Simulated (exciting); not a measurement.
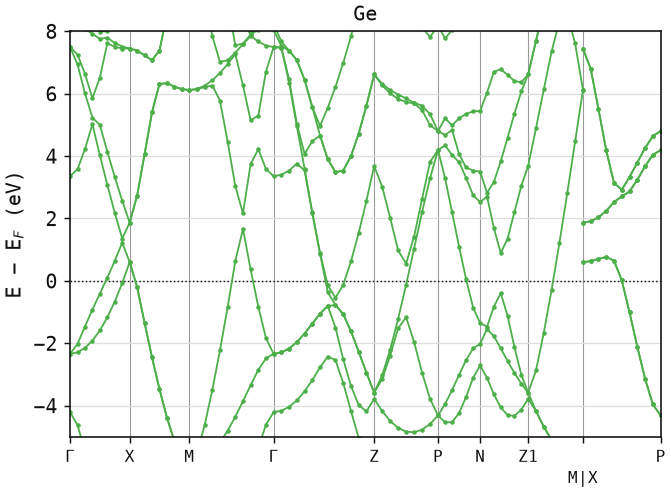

Band structure. Energies are counted from the Fermi level.

System: Ge, space group I4_1/amd, 2 atoms in the primitive cell; a = 5.149 Å, c = 2.795 Å (tetragonal axes).

Computed with exciting sodium: LDA, all-electron LAPW+lo, shipped species files, valence relativity iora*, no spin polarisation, no spin-orbit coupling, 11×11×11 k mesh, Gaussian smearing of 0.05 eV.

Does this material conduct, going by its bands?

A metal: bands cross the Fermi level along this path.

Which levels at Γ lie nearest to the Fermi level?

At Γ the nearest levels lie 2.34 eV below and 3.36 eV above the Fermi level.

This isn't the form of Ge at room conditions, which is diamond. Bands are joined in order of energy, so crossings between the computed points show as kinks or gaps. In reduced coordinates of the cell that was run, X is (0, 0, 0.5), M is (−0.5, 0.5, 0.5), Z is (0.324, 0.324, −0.324), P is (0.25, 0.25, 0.25), N is (0, 0.5, 0) and Z1 is (−0.324, 0.676, 0.324).

Cost: the LDA band structure behind this (2 atoms in its input) needed 6 min on one thread of Arm Neoverse V2. Launch command: `OMP_NUM_THREADS=1 exciting_smp`. The host was shared, so the time is rough.
